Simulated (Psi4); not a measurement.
# H2O (water) at wB97X-V/aug-cc-pVTZ

What is the vertical singlet–triplet gap of H2O (water) at wB97X-V/aug-cc-pVTZ? Input form: a Python script.

Program for the calculation: Psi4 1.11.

**The experiment to reproduce.**

From NIST CCCBDB, for the gas: dipole moment 1.85 D.

The results are compared with them further down.

## (1) The structure to begin with

H2O has 3 atoms, charge 0, and is taken as a singlet. SMILES: `O`. The coordinates come from a PBE0-D4/def2-TZVP relaxation.

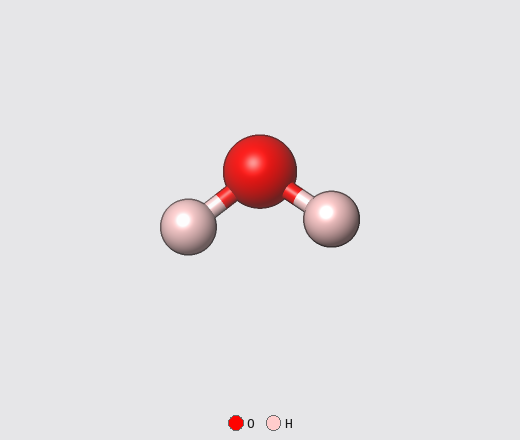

The structure, seen from a chosen angle (oxygen red, hydrogen pink).

## (2) The energy at wB97X-V/aug-cc-pVTZ

The input, h2o.xyz:

```xyz
3
H2O
O     -0.302700     0.200200    -0.140600
H      0.466500     0.548400     0.315300
H     -0.163800    -0.748600    -0.174700
```

The input, job.py:

```python
import psi4

psi4.set_memory(1600000000)
psi4.set_num_threads(1)
psi4.core.set_output_file('h2o.out', False)

with open('h2o.xyz') as f:
    atoms = ''.join(f.readlines()[2:])
geom = psi4.geometry('0 1\n' + atoms + 'symmetry c1\nno_reorient\nno_com')

psi4.set_options({
    'reference': 'rks',
    'puream': True,
    'e_convergence': 1e-09,
    'd_convergence': 1e-08,
    'scf_type': 'pk',
    'dft_radial_points': 99,
    'dft_spherical_points': 590,
})

E, wfn = psi4.energy('wb97x-v/aug-cc-pVTZ', return_wfn=True)
print(f'total energy {E:.8f} hartree = {E * 27.211386:.5f} eV')
```

Run with:

```
$ python job.py
```

h2o.out:

```text
[...]
  Running in c1 symmetry.
[...]
  Nuclear repulsion =    9.171300754468179
[...]
  Multiplicity = 1
[...]
  Nalpha       = 5
  Nbeta        = 5
[...]
    Number of basis functions: 92
[...]
   @RKS iter   1:   -76.30053560680062   -3.52716e-01   6.69881e-03 ADIIS/DIIS
[...]
   @RKS iter   9:   -76.43363116742661   -2.57216e-11   6.38615e-09 DIIS
[...]
    Orbital Energies [Eh]
    ---------------------
    Doubly Occupied:
       1A    -19.222839     2A     -1.145939     3A     -0.647910
       4A     -0.505609     5A     -0.430237
[...]
  @RKS Final Energy:   -76.43363116742661
   => Energetics <=
    Nuclear Repulsion Energy =              9.1713007544681791
    One-Electron Energy =                -122.9612268312419303
    Two-Electron Energy =                  43.8418937950249941
    DFT Exchange-Correlation Energy =      -6.5281709716996987
    Empirical Dispersion Energy =           0.0000000000000000
    VV10 Nonlocal Energy =                  0.0425720860218359
    Total Energy =                        -76.4336311674266256
[...]
 Multipole Moments:
 ------------------------------------------------------------------------------------
     Multipole            Electronic (a.u.)      Nuclear  (a.u.)        Total (a.u.)
 ------------------------------------------------------------------------------------
 L = 1.  Multiply by 2.5417464519 to convert [e a0] to [Debye]
 Dipole X            :          4.5751124           -4.0041407            0.5709717
 Dipole Y            :         -3.0259005            2.6482622           -0.3776383
 Dipole Z            :          2.1250760           -1.8598685            0.2652076
 Magnitude           :                                                    0.7341352
[...]
```

Standard output:

```text
total energy -76.43363117 hartree = -2079.86504 eV
```

Run time: 32 s. Hardware: 1 thread of Intel Xeon Platinum 8259CL at 2.50GHz (Skylake/Cascade Lake), shared host; peak memory 0.89 GiB.

## (3) The triplet

The input, h2o.py:

```python
import psi4

psi4.set_memory('1600 MB')
psi4.set_num_threads(1)
psi4.set_output_file('h2o.out', False)

geom = psi4.geometry("""
0 3
O     -0.57202010     0.37832317    -0.26569549
H      0.88155724     1.03632581     0.59583065
H     -0.30953714    -1.41464898    -0.33013515
units au
symmetry c1
no_reorient
no_com
""")

psi4.set_options({
    'basis': 'aug-cc-pVTZ',
    'reference': 'uks',
    'puream': True,
    'e_convergence': 1e-09,
    'd_convergence': 1e-08,
    'scf_type': 'pk',
    'dft_radial_points': 99,
    'dft_spherical_points': 590,
    'maxiter': 100,
})

E, wfn = psi4.energy("wb97x-v", return_wfn=True)
print(f'total energy {E:.8f} hartree = {E * 27.211386:.5f} eV')
for k, v in sorted(psi4.core.scalar_variables().items()):
    print(f'{k:45s} {v:18.10f}')
```

Run with:

```
$ python h2o.py
```

h2o.out:

```text
[...]
  Running in c1 symmetry.
[...]
  Nuclear repulsion =    9.171300737834470
[...]
  Multiplicity = 3
[...]
  Nalpha       = 6
  Nbeta        = 4
[...]
    Number of basis functions: 92
[...]
   @UKS iter   1:   -76.14864186227923   -2.00823e-01   2.18704e-03 ADIIS/DIIS
[...]
   @UKS iter  10:   -76.16534445594520   -5.40439e-11   8.93069e-09 DIIS
[...]
   @S^2 Observed:                2.002002572E+00
[...]
    Orbital Energies [Eh]
    ---------------------
    Alpha Occupied:
       1A    -19.476135     2A     -1.376423     3A     -0.836393
       4A     -0.713921     5A     -0.710104     6A     -0.192078
    Alpha Virtual:
       7A      0.023971     8A      0.071003     9A      0.094427
      10A      0.109868    11A      0.121506    12A      0.167761
      13A      0.196919    14A      0.219562    15A      0.238196
      16A      0.239448    17A      0.339827    18A      0.341069
      19A      0.361835    20A      0.488233    21A      0.535029
      22A      0.583418    23A      0.594820    24A      0.601570
      25A      0.712469    26A      0.712480    27A      0.724876
[...]
  @UKS Final Energy:   -76.16534445594520
   => Energetics <=
    Nuclear Repulsion Energy =              9.1713007378344695
    One-Electron Energy =                -120.8608162443115361
    Two-Electron Energy =                  41.8982006431205463
    DFT Exchange-Correlation Energy =      -6.4162972801749607
    Empirical Dispersion Energy =           0.0000000000000000
    VV10 Nonlocal Energy =                  0.0422676875862778
    Total Energy =                        -76.1653444559452026
[...]
 Multipole Moments:
 ------------------------------------------------------------------------------------
     Multipole            Electronic (a.u.)      Nuclear  (a.u.)        Total (a.u.)
 ------------------------------------------------------------------------------------
 L = 1.  Multiply by 2.5417464519 to convert [e a0] to [Debye]
 Dipole X            :          3.5761755           -4.0041407           -0.4279652
 Dipole Y            :         -2.3654327            2.6482622            0.2828295
 Dipole Z            :          1.6610593           -1.8598684           -0.1988091
 Magnitude           :                                                    0.5501561
[...]
```

The script printed:

```text
total energy -76.16534446 hartree = -2072.56459 eV
CURRENT ENERGY                                    -76.1653444559
CURRENT REFERENCE ENERGY                          -76.1653444559
DD SOLVATION ENERGY                                 0.0000000000
DFT FUNCTIONAL TOTAL ENERGY                       -76.1653444559
DFT TOTAL ENERGY                                  -76.1653444559
DFT VV10 ENERGY                                     0.0422676876
DFT XC ENERGY                                      -6.4162972802
GRID ELECTRONS ALPHA                                6.0000144602
GRID ELECTRONS BETA                                 4.0000000079
GRID ELECTRONS TOTAL                               10.0000144682
NUCLEAR REPULSION ENERGY                            9.1713007378
ONE-ELECTRON ENERGY                              -120.8608162443
PCM POLARIZATION ENERGY                             0.0000000000
PE ENERGY                                           0.0000000000
SCF ITERATION ENERGY                              -76.1653444559
SCF ITERATIONS                                     10.0000000000
SCF TOTAL ENERGY                                  -76.1653444559
TWO-ELECTRON ENERGY                                41.8982006431
XC GRID RADIAL POINTS                              99.0000000000
XC GRID SPHERICAL POINTS                          590.0000000000
XC GRID TOTAL POINTS                           171379.0000000000
```

Run time: 42 s. Hardware: 1 thread of Intel Xeon Platinum 8259CL at 2.50GHz (Skylake/Cascade Lake), shared host; peak memory 0.89 GiB.

## (4) Results

At wB97X-V/aug-cc-pVTZ:

```
                                        quantity         value
                           singlet: total energy  -76.43363 Eh
                          singlet: dipole moment        1.87 D
                            singlet: HOMO energy     -11.71 eV
                            singlet: LUMO energy       0.77 eV
                          singlet: HOMO–LUMO gap      12.47 eV
                           triplet: total energy  -76.16534 Eh
                          triplet: dipole moment        1.40 D
     triplet: HOMO energy (highest over α and β)      -5.23 eV
                                   triplet: ⟨S²⟩         2.002
vertical energy of the triplet above the singlet      7.300 eV
```

What this shows: At this shape the triplet lies 7.30 eV (704 kJ/mol) above the singlet. At wB97X-V/aug-cc-pVTZ: Experiment gives 1.85 D for the dipole moment (NIST CCCBDB), so the computed value is 0.02 D (0.9 %) too high.
